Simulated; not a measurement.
# Cs: a listed cell, distorted in several ways

A set of self-consistent runs on Cs under random distortions, swapped elements, distortions that keep the symmetry, to map its energy surface near the listed cell.

Computed with an electronic-structure code (DFT PBEsol, scalar-relativistic, plane waves, PAW, unless a step's input says otherwise).

### 1 Starting point

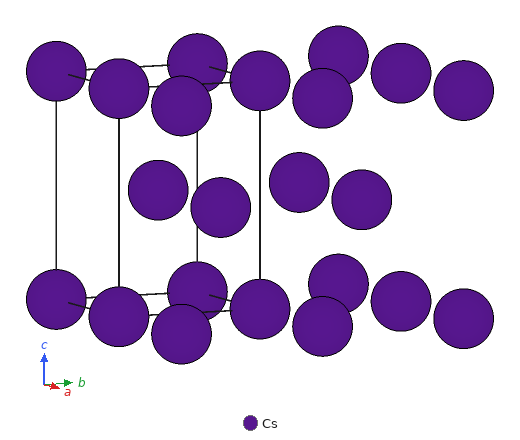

Start, viewed slightly off an axis; caesium purple. 2×2×1 cells are drawn. Atoms on the faces are drawn again on the opposite ones. The cell drawn here is the conventional one.

Coordinates:

```xyz
1
Lattice="-2.7501 2.7501 4.0972 2.7501 -2.7501 4.0972 2.7501 2.7501 -4.0972" Properties=species:S:1:pos:R:3 pbc="T T T"
Cs    0.0000    0.0000    0.0000
```

The structure comes from the Materials Project (structure only).

### 2 A random distortion, cell strained

What differs from the listed cell: strain xx, yy, zz, yz, xz, xy = +3.4, +0.6, +3.8, +0.3, +0.5, +0.6 %.

input.yaml reads:

```yaml
crystal:
  lattice:
    - [-2.8038334057, 2.7600363026, 4.2466470727]
    - [2.8465266359, -2.7374195434, 4.2601224424]
    - [2.8389793701, 2.7725655078, -4.2314666561]
  atoms:
    - { symbol: Cs, position: [0.0, 0.0, 0.0] }
basis:
  ecutwfc: 420
kpoints:
  mp_grid: { grid: [8, 8, 10] }
hamiltonian:
  xc: pbesol
scf:
  occupations: { method: gaussian, width: 0.1 }
output:
  forces: true
  stress: true
  eigenvalues: true
```

Command:

```bash
$ dft run input.yaml --threads 1 --pin off --max-ram 1331MiB --backend cpu --events-out ev --progress --plain --runs-dir out
```

Output, cut to the lines that bear on the results:

```text
Warning: RAYON_NUM_THREADS=1 ignored (pool sized by the plan → 1); use --threads N
[...]
Pseudopotentials: kind: paw
Pseudopotential: Cs, paw, valence charge 9, recommended cutoff 420 eV (normal), Cs.paw
Functional definition: PBEsol
[...]
Crystal: 1 atoms, lattice volume = 133.783 Å³
Basis set: ecut = 420 eV, 2629 PW (Γ), exchange–correlation on 80×80×80 points (8 copies of the dense FFT grid, shifted against one another)
Bands: 9, of which v1, the nominal top of the filled ones, is band 5 counted from 1 (4 counted from 0)
Symmetry: 2 space group operations
Space group: P-1 (ITA 2), of the structure as read, at distance tolerance 5.1e-5 Å
k-points: 324 of 640
[...]
SCF iter   1: F=—  HF=-5585.769548 eV  |F-HF|=—  |Δ(HF+E_count)|=         —  Δρ=4.30e-4  dr2=2.93e-4  ethr=1.77e-3  ⟨swp⟩=6.1  Hψ=24400  notcnv=0
[...]
SCF iter   6: F=-5585.770135 eV  HF=-5585.770135 eV  |F-HF|=1.29e-8  |Δ(HF+E_count)|=   3.62e-7  Δρ=2.23e-6  dr2=1.63e-8  ethr=1.11e-9  ⟨swp⟩=6.7  Hψ=15418  notcnv=0
[...]
SCF converged after 6 iterations
Free energy (F): -5585.770135 eV
[...]
E sigma→0 (E₀):  -5585.766913 eV
Entropy (-TS):   -0.006445 eV (-6.445 meV/atom)
Fermi energy:    1.548576 eV
[...]
--- Forces (eV/Å), atoms counted from 1 ---
  atom   1  Cs     0.00000000     0.00000000     0.00000000
[...]
--- Stress (GPa, compression-positive) ---
       -0.318290       0.000220      -0.001081
        0.000220      -0.257871       0.003245
       -0.001081       0.003245      -0.307121
  P = ⅓ Tr σ = -0.2944 GPa (-2.944 kbar)
--- Band table (eV; the first three rows and the last of 324) ---
  k-point 0: bands = ["-22.3894", "-9.1243", "-9.1226", "-9.1194", "0.0326", "3.7924", "3.9405", "4.0889", "4.6620"]
[...]
```

It took 9.5 s on 1 thread of an x86-64 CPU, shared host; peak memory 0.74 GiB.

### 3 One element swapped, cell strained: Cs → Na, first probe

The change: Na takes all sites of Cs, and lengths are scaled by 0.808 as a first guess of the size; strain xx, yy, zz, yz, xz, xy = -2.1, -2.1, +3.9, +0.0, +0.0, +0.0 %.

input.yaml reads:

```yaml
crystal:
  lattice:
    - [-2.1758606507, 2.1758606507, 3.4404193981]
    - [2.1758606507, -2.1758606507, 3.4404193981]
    - [2.1758606507, 2.1758606507, -3.4404193981]
  atoms:
    - { symbol: Na, position: [0.0, 0.0, 0.0] }
basis:
  ecutwfc: 420
kpoints:
  mp_grid: { grid: [6, 6, 6] }
hamiltonian:
  xc: pbesol
scf:
  occupations: { method: gaussian, width: 0.1 }
output:
  forces: true
  stress: true
  eigenvalues: true
```

Command:

```bash
$ dft run input.yaml --threads 1 --pin off --max-ram 1331MiB --backend cpu --events-out ev --progress --plain --runs-dir out
```

Output, cut to the lines that bear on the results:

```text
Warning: RAYON_NUM_THREADS=1 ignored (pool sized by the plan → 1); use --threads N
[...]
[... 1 set-up line as earlier in the session ...]
Pseudopotential: Na, paw, valence charge 9, recommended cutoff 420 eV (normal), Na.paw
[... 1 set-up line as earlier in the session ...]
[...]
Crystal: 1 atoms, lattice volume = 65.153 Å³
Basis set: ecut = 420 eV, 1275 PW (Γ), exchange–correlation on 64×64×64 points (8 copies of the dense FFT grid, shifted against one another)
Bands: 9, of which v1, the nominal top of the filled ones, is band 5 counted from 1 (4 counted from 0)
Symmetry: 16 space group operations
Space group: I4/mmm (ITA 139), of the structure as read, at distance tolerance 4.0e-5 Å
k-points: 30 of 216
[...]
SCF iter   1: F=—  HF=-1475.638012 eV  |F-HF|=—  |Δ(HF+E_count)|=         —  Δρ=9.05e-4  dr2=1.84e-4  ethr=1.77e-3  ⟨swp⟩=5.0  Hψ=1686  notcnv=0
[...]
SCF iter   6: F=-1475.637763 eV  HF=-1475.637763 eV  |F-HF|=2.01e-8  |Δ(HF+E_count)|=   5.94e-8  Δρ=1.05e-5  dr2=5.62e-8  ethr=1.11e-9  ⟨swp⟩=5.3  Hψ=1208  notcnv=0
[...]
SCF converged after 6 iterations
Free energy (F): -1475.637763 eV
[...]
E sigma→0 (E₀):  -1475.635530 eV
Entropy (-TS):   -0.004466 eV (-4.466 meV/atom)
Fermi energy:    -0.134166 eV
[...]
--- Forces (eV/Å), atoms counted from 1 ---
  atom   1  Na     0.00000000    -0.00000000    -0.00000000
[...]
--- Stress (GPa, compression-positive) ---
       -1.435224      -0.000000      -0.000000
       -0.000000      -1.435224       0.000000
       -0.000000       0.000000      -1.800920
  P = ⅓ Tr σ = -1.5571 GPa (-15.571 kbar)
--- Band table (eV; the first three rows and the last of 30) ---
  k-point 0: bands = ["-53.3847", "-25.4576", "-25.4576", "-25.4568", "-2.3468", "7.8811", "8.1964", "8.1964", "8.3360"]
[...]
```

Run time: 0.56 s. Hardware: 1 thread of an x86-64 CPU, shared host; peak memory 0.34 GiB.

### 4 One element swapped, cell strained: Cs → Na

Changes to input.yaml since step 3:

```diff
@@ -10,3 +10,3 @@
 kpoints:
-  mp_grid: { grid: [6, 6, 6] }
+  mp_grid: { grid: [14, 14, 14] }
 hamiltonian:
```

Command:

```bash
$ dft run input.yaml --threads 1 --pin off --max-ram 1331MiB --backend cpu --events-out ev --progress --plain --runs-dir out
```

Output, cut to the lines that bear on the results:

```text
Warning: RAYON_NUM_THREADS=1 ignored (pool sized by the plan → 1); use --threads N
[...]
[... 3 set-up lines as earlier in the session ...]
[...]
Crystal: 1 atoms, lattice volume = 65.153 Å³
Basis set: ecut = 420 eV, 1275 PW (Γ), exchange–correlation on 64×64×64 points (8 copies of the dense FFT grid, shifted against one another)
Bands: 9, of which v1, the nominal top of the filled ones, is band 5 counted from 1 (4 counted from 0)
[... 2 set-up lines as earlier in the session ...]
k-points: 244 of 2744
[...]
SCF iter   1: F=—  HF=-1475.648122 eV  |F-HF|=—  |Δ(HF+E_count)|=         —  Δρ=9.12e-4  dr2=1.88e-4  ethr=1.77e-3  ⟨swp⟩=5.0  Hψ=13807  notcnv=0
[...]
SCF iter   6: F=-1475.647866 eV  HF=-1475.647866 eV  |F-HF|=2.47e-8  |Δ(HF+E_count)|=   8.48e-9  Δρ=1.08e-5  dr2=5.43e-8  ethr=1.11e-9  ⟨swp⟩=5.2  Hψ=9797  notcnv=0
[...]
SCF converged after 6 iterations
Free energy (F): -1475.647866 eV
[...]
E sigma→0 (E₀):  -1475.646266 eV
Entropy (-TS):   -0.003199 eV (-3.199 meV/atom)
Fermi energy:    -0.075066 eV
[...]
--- Forces (eV/Å), atoms counted from 1 ---
  atom   1  Na     0.00000000    -0.00000000    -0.00000000
[...]
--- Stress (GPa, compression-positive) ---
       -1.508254      -0.000000      -0.000000
       -0.000000      -1.508254       0.000000
       -0.000000       0.000000      -1.709041
  P = ⅓ Tr σ = -1.5752 GPa (-15.752 kbar)
--- Band table (eV; the first three rows and the last of 244) ---
  k-point 0: bands = ["-53.3848", "-25.4578", "-25.4578", "-25.4567", "-2.3468", "7.8813", "8.1964", "8.1964", "8.3361"]
[...]
```

Wall time 3.3 s (1 thread of an x86-64 CPU, shared host); peak memory 0.48 GiB.

### 5 Changed: lower_state_search standard

Changes to input.yaml since step 4:

```diff
@@ -15,5 +15,6 @@
   occupations: { method: gaussian, width: 0.1 }
+  lower_state_search: standard
 output:
   forces: true
+  eigenvalues: true
   stress: true
-  eigenvalues: true
```

Command:

```bash
$ dft run input.yaml --threads 1 --pin off --max-ram 1331MiB --backend cpu --events-out ev --progress --plain --runs-dir out
```

Output, cut to the lines that bear on the results:

```text
Warning: RAYON_NUM_THREADS=1 ignored (pool sized by the plan → 1); use --threads N
[...]
[... 3 set-up lines as earlier in the session ...]
[...]
Crystal: 1 atoms, lattice volume = 65.153 Å³
Basis set: ecut = 420 eV, 1275 PW (Γ), exchange–correlation on 64×64×64 points (8 copies of the dense FFT grid, shifted against one another)
Bands: 9, of which v1, the nominal top of the filled ones, is band 5 counted from 1 (4 counted from 0)
[... 2 set-up lines as earlier in the session ...]
k-points: 244 of 2744
[...]
SCF iter   1: F=—  HF=-1475.648122 eV  |F-HF|=—  |Δ(HF+E_count)|=         —  Δρ=9.12e-4  dr2=1.88e-4  ethr=1.77e-3  ⟨swp⟩=5.0  Hψ=13807  notcnv=0
[...]
SCF iter   6: F=-1475.647866 eV  HF=-1475.647866 eV  |F-HF|=2.47e-8  |Δ(HF+E_count)|=   8.48e-9  Δρ=1.08e-5  dr2=5.43e-8  ethr=1.11e-9  ⟨swp⟩=5.2  Hψ=9797  notcnv=0
[...]
SCF converged after 6 iterations
Free energy (F): -1475.647866 eV
[...]
E sigma→0 (E₀):  -1475.646266 eV
Entropy (-TS):   -0.003199 eV (-3.199 meV/atom)
Fermi energy:    -0.075066 eV
[...]
--- Forces (eV/Å), atoms counted from 1 ---
  atom   1  Na     0.00000000    -0.00000000    -0.00000000
[...]
--- Stress (GPa, compression-positive) ---
       -1.508254      -0.000000      -0.000000
       -0.000000      -1.508254       0.000000
       -0.000000       0.000000      -1.709041
  P = ⅓ Tr σ = -1.5752 GPa (-15.752 kbar)
--- Band table (eV; the first three rows and the last of 244) ---
  k-point 0: bands = ["-53.3848", "-25.4578", "-25.4578", "-25.4567", "-2.3468", "7.8813", "8.1964", "8.1964", "8.3361"]
[...]
```

Wall time 3.1 s (1 thread of an x86-64 CPU, shared host); peak memory 0.48 GiB.

```csv
run,ending,energy change,pressure (GPa),gap (eV),force (eV/Å),cycles,time
step 4,converged,0,-1.6,0.00,0.00,6,3.3 s
variant,converged,0.0 meV/atom,-1.6,0.00,0.00,6,3.1 s
```

The changed input (search for lower states) leaves the energy the same to the digits printed.

### 6 A change within the space group

What differs from the listed cell: strain xx, yy, zz, yz, xz, xy = +7.2, +7.2, -1.8, +0.0, +0.0, +0.0 %.

input.yaml reads:

```yaml
crystal:
  lattice:
    - [-2.9471733682, 2.9471733682, 4.0221365895]
    - [2.9471733682, -2.9471733682, 4.0221365895]
    - [2.9471733682, 2.9471733682, -4.0221365895]
  atoms:
    - { symbol: Cs, position: [0.0, 0.0, 0.0] }
basis:
  ecutwfc: 420
kpoints:
  mp_grid: { grid: [12, 12, 12] }
hamiltonian:
  xc: pbesol
scf:
  occupations: { method: gaussian, width: 0.1 }
output:
  forces: true
  stress: true
  eigenvalues: true
  populations: true
```

Command:

```bash
$ dft run input.yaml --threads 1 --pin off --max-ram 1331MiB --backend cpu --events-out ev --progress --plain --runs-dir out
```

Output, cut to the lines that bear on the results:

```text
Warning: RAYON_NUM_THREADS=1 ignored (pool sized by the plan → 1); use --threads N
[...]
[... 3 set-up lines as earlier in the session ...]
[...]
Crystal: 1 atoms, lattice volume = 139.742 Å³
Basis set: ecut = 420 eV, 2709 PW (Γ), exchange–correlation on 80×80×80 points (8 copies of the dense FFT grid, shifted against one another)
Bands: 9, of which v1, the nominal top of the filled ones, is band 5 counted from 1 (4 counted from 0)
[... 1 set-up line as earlier in the session ...]
Space group: I4/mmm (ITA 139), of the structure as read, at distance tolerance 5.2e-5 Å
k-points: 163 of 1728
[...]
SCF iter   1: F=—  HF=-5585.758937 eV  |F-HF|=—  |Δ(HF+E_count)|=         —  Δρ=4.25e-4  dr2=3.26e-4  ethr=1.77e-3  ⟨swp⟩=6.1  Hψ=12203  notcnv=0
[...]
SCF iter   6: F=-5585.759571 eV  HF=-5585.759571 eV  |F-HF|=1.36e-8  |Δ(HF+E_count)|=   3.69e-7  Δρ=2.23e-6  dr2=1.79e-8  ethr=1.11e-9  ⟨swp⟩=6.8  Hψ=7925  notcnv=0
[...]
SCF converged after 6 iterations
Free energy (F): -5585.759571 eV
[...]
E sigma→0 (E₀):  -5585.756333 eV
Entropy (-TS):   -0.006477 eV (-6.477 meV/atom)
Fermi energy:    1.400382 eV
[...]
--- Forces (eV/Å), atoms counted from 1 ---
  atom   1  Cs     0.00000000     0.00000000     0.00000000
[...]
--- Stress (GPa, compression-positive) ---
       -0.336722       0.000000       0.000000
        0.000000      -0.336722       0.000000
        0.000000      -0.000000      -0.325531
  P = ⅓ Tr σ = -0.3330 GPa (-3.330 kbar)
--- Band table (eV; the first three rows and the last of 163) ---
  k-point 0: bands = ["-22.5727", "-9.3088", "-9.3088", "-9.3085", "-0.0762", "3.7222", "3.7222", "3.8198", "4.5757"]
[...]
--- Löwdin populations: 1 site ---
  site symbol       q [e]
     0     Cs      8.9618
  spilling = 0.004247 (of n_electrons = 9.000000)
```

Run time: 6.8 s. Hardware: 1 thread of an x86-64 CPU, shared host; peak memory 0.55 GiB.

Site by site:

```csv
atom,Löwdin electrons
Cs1,8.96
```

### 7 Summary of results

```
step                                         case  energy (meV/atom)  pressure (GPa)  largest force (eV/Å)  gap on the mesh (eV)
   2           a random distortion, cell strained               +0.0            -0.3                  0.00                  0.00
   4  one element swapped, cell strained: Cs → Na                n/a            -1.6                  0.00                  0.00
   6              a change within the space group             +10.6*            -0.3                  0.00                  0.00
```

Energies are counted from step 2, with the smearing taken to zero; a star marks another k mesh, which can shift energies by itself, so starred rows don't rank against the others. Other atoms or functionals have another zero of energy (n/a). A gap of 0.00 means none on the mesh at this level.

With one atom in the cell, moving it shifts the whole crystal, so no force arises from that. The distorted cells of the listed formula and level show no gap on the mesh.
